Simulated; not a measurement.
# H3O (doublet): correlated methods under varied settings at distance H1–H2 along a hydrogen transfer = 1.168 Å

What do other methods and options give for H3O (doublet) at this geometry, and how long do they take?

Program: an electronic-structure code, Gaussian basis. Level of theory: the settings change from run to run. These are calculated values, not measurements.

6 further runs of the same task are left out: 6 that didn't finish.

### 1 What is computed

The geometry derives from fragments relaxed apart (PBE0/def2-TZVP) and kept rigid, so it is no stationary point. A hydrogen atom is moved between rigid fragments.

4 atoms, charge 0, spin multiplicity 2.

Atoms are counted from 1 here; the program's logs count them from 0.

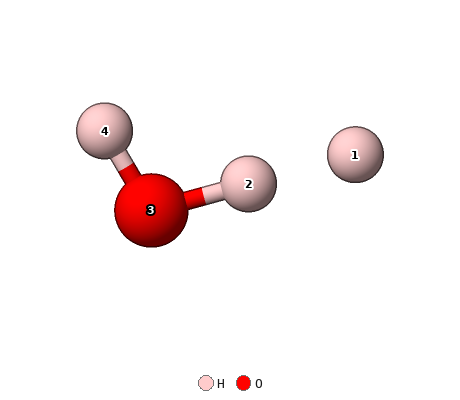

The geometry (hydrogen pink, oxygen red); atoms are numbered from 1 in the order of the file.

### 2 CCSD(T) on ROHF/6-31G*

File in.yaml:

```yaml
crystal:
  periodic: [false, false, false]
  atoms:
    - {symbol: H, position_ang: [-2.068025, 0.049803, 0.000000]}
    - {symbol: H, position_ang: [-0.900025, 0.049803, 0.000000]}
    - {symbol: O, position_ang: [0.160975, 0.049803, 0.000000]}
    - {symbol: H, position_ang: [0.412834, -0.890147, 0.000000]}
basis:
  gaussian: {orbitals: "6-31G*", fitting: {mean_field: def2-universal-jkfit}}
magnetization: {spin_polarized: false, initial_magnetization: 1}
correlation: {method: ccsd_t, electrons: outside_noble_gas}
output: {forces: true}
```

The run is started by

```
$ dft run in.yaml --threads 1 --pin off --events-out ev --progress --plain --max-ram 2393MiB
```

The log of the run (excerpt; [...] marks lines left out):

```text
Functional definition: HF
  name "HF"
  cite "Fock, Z. Phys. 61, 126 (1930) doi:10.1007/BF01340294"
  parent pbe
[...]
131 factors; integrals over basis functions are off by at most 9.5e-2 eV
[...]
mean field -2081.03881927 eV, -76.4767660294 hartree, gradient 8.7e-7 eV, S^2 0.750000; 1 other end points of the search recorded, 0 dependent functions left out
[...]
determinant -2081.03881927 eV, -76.4767660294 hartree, with singles and doubles -2086.63893769 eV, -76.6825665853 hartree
determinant -2078.32779655 eV, -76.3771377822 hartree, with singles and doubles -2083.28834890 eV, -76.5594347186 hartree
1 core orbitals not correlated: weight in the atoms' cores, before any rotation towards them, 1.000 or more for the frozen orbitals, at most 0.000 for the correlated occupied ones
reference -2081.03881927 eV, -76.4767660294 hartree; 5, 4 occupied and 15, 16 virtual orbitals, 131 factors
second order -5.28649962 eV of doubles, -0.03541349 eV of singles
cycle   1  -5.59998407 eV  change    1.3e-4 eV  update   5.2e-4
[...]
cycle   7  -5.60004023 eV  change    5.5e-6 eV  update   2.4e-6
perturbative correction -0.06584044 eV, -0.0024195915 hartree
[...]
Total energy: -2086.70469994 eV, -76.6849833035 hartree
Atom 0 at    -2.068025     0.049803     0.000000 Å, force    -0.981160    -0.019975    -0.000000 eV/Å
Atom 1 at    -0.900025     0.049803     0.000000 Å, force     2.802995    -0.164260     0.000000 eV/Å
Atom 2 at     0.160975     0.049803     0.000000 Å, force    -1.615555     0.283134     0.000000 eV/Å
Atom 3 at     0.412834    -0.890147     0.000000 Å, force    -0.206280    -0.098900    -0.000000 eV/Å
Dipole moment:    -0.255651    -0.351029     0.000000 e Å
```

It took 0.48 s on 1 thread of Arm Neoverse V1, shared host.

From the report: correlation -5.6659 eV; T1 0.020; largest double amplitude 0.05.

### 3 NEVPT4(SD)(3,5)/6-31G

Changes to in.yaml since step 2:

```diff
@@ -8,5 +8,5 @@
 basis:
-  gaussian: {orbitals: "6-31G*", fitting: {mean_field: def2-universal-jkfit}}
+  gaussian: {orbitals: 6-31G}
 magnetization: {spin_polarized: false, initial_magnetization: 1}
-correlation: {method: ccsd_t, electrons: outside_noble_gas}
-output: {forces: true}
+hamiltonian: {pseudopotentials: {relativity: none}}
+correlation: {method: fic_nevpt4_sd, electrons: outside_noble_gas, active_space: {window: {electrons: 3, orbitals: 5}}}
```

Same command.

The log of the run:

```text
Functional definition: HF
  name "HF"
  cite "Fock, Z. Phys. 61, 126 (1930) doi:10.1007/BF01340294"
  parent pbe
  exchange = exact_x
  correlation = 0
171 factors; integrals over basis functions are off by at most 5.2e-4 eV
mean field evaluation 1: about -2078.2716 eV, gradient 2.8e1 eV
mean field evaluation 2: about -2078.2727 eV, gradient 2.8e1 eV
mean field evaluation 4: about -2080.3068 eV, gradient 2.7e0 eV
mean field evaluation 8: about -2080.3899 eV, gradient 1.6e-4 eV
mean field -2080.38985718 eV, -76.4529171126 hartree, gradient 1.8e-6 eV, S^2 0.750000; 0 other end points of the search recorded, 0 dependent functions left out
reference -2080.38985718 eV, -76.4529171126 hartree; 6, 5 occupied and 9, 10 virtual orbitals, 171 factors
state -2081.25729800 eV, -76.4847949747 hartree
state -2081.25729800 eV, -76.4847949747 hartree; corrected -2084.32402351 eV, -76.5974950585 hartree
Total energy: -2084.32402351 eV, -76.5974950585 hartree
```

Run time: 0.42 s. Hardware: 1 thread of Arm Neoverse V1, shared host.

From the report: 50 determinants; active occupations 1.97, 1.00, 0.03, 0.00, 0.00.

### 4 CISD/6-31G

Changes to in.yaml since step 3:

```diff
@@ -11,2 +11,3 @@
 hamiltonian: {pseudopotentials: {relativity: none}}
-correlation: {method: fic_nevpt4_sd, electrons: outside_noble_gas, active_space: {window: {electrons: 3, orbitals: 5}}}
+correlation: {active_space: {ras: {orbitals: [4, 1, 9], electrons: 9, max_holes: 2, max_particles: 2}, fixed_orbitals: true}}
+scf: {lower_state_search: full}
```

Launched as before.

The log of the run:

```text
Functional definition: HF
  name "HF"
  cite "Fock, Z. Phys. 61, 126 (1930) doi:10.1007/BF01340294"
  parent pbe
  exchange = exact_x
  correlation = 0
171 factors; integrals over basis functions are off by at most 5.2e-4 eV
mean field evaluation 1: about -2078.2716 eV, gradient 2.8e1 eV
mean field evaluation 2: about -2078.2727 eV, gradient 2.8e1 eV
mean field evaluation 4: about -2080.3068 eV, gradient 2.7e0 eV
mean field evaluation 8: about -2080.3899 eV, gradient 1.6e-4 eV
mean field evaluation 16: about -2071.5898 eV, gradient 4.1e1 eV
mean field evaluation 32: about -2071.5898 eV, gradient 4.1e1 eV
mean field -2080.38985718 eV, -76.4529171126 hartree, gradient 1.8e-6 eV, S^2 0.750000; 3 other end points of the search recorded, 0 dependent functions left out
reference -2080.38985718 eV, -76.4529171126 hartree; 6, 5 occupied and 9, 10 virtual orbitals, 171 factors
state -2084.16983908 eV, -76.5918288850 hartree
Total energy: -2084.16983908 eV, -76.5918288850 hartree
```

Run time: 0.3 s. Hardware: 1 thread of Arm Neoverse V1, shared host.

From the report: 2,036 determinants.

### 5 All runs side by side

```
                 level         correlated  functions  energy (eV)    time
CCSD(T) on ROHF/6-31G*  outside noble gas         21   -2086.7047  0.48 s
 NEVPT4(SD)(3,5)/6-31G  outside noble gas         15   -2084.3240  0.42 s
            CISD/6-31G  outside noble gas         15   -2084.1698   0.3 s
```

### 6 Summary of results

```
quantity                           value
    runs                               3
quickest               CISD/6-31G, 0.3 s
 slowest  CCSD(T) on ROHF/6-31G*, 0.48 s
```

**Reading.** Total energies in different bases, with other cores or another treatment of relativity can't be set against each other. The times lie within a factor of two.
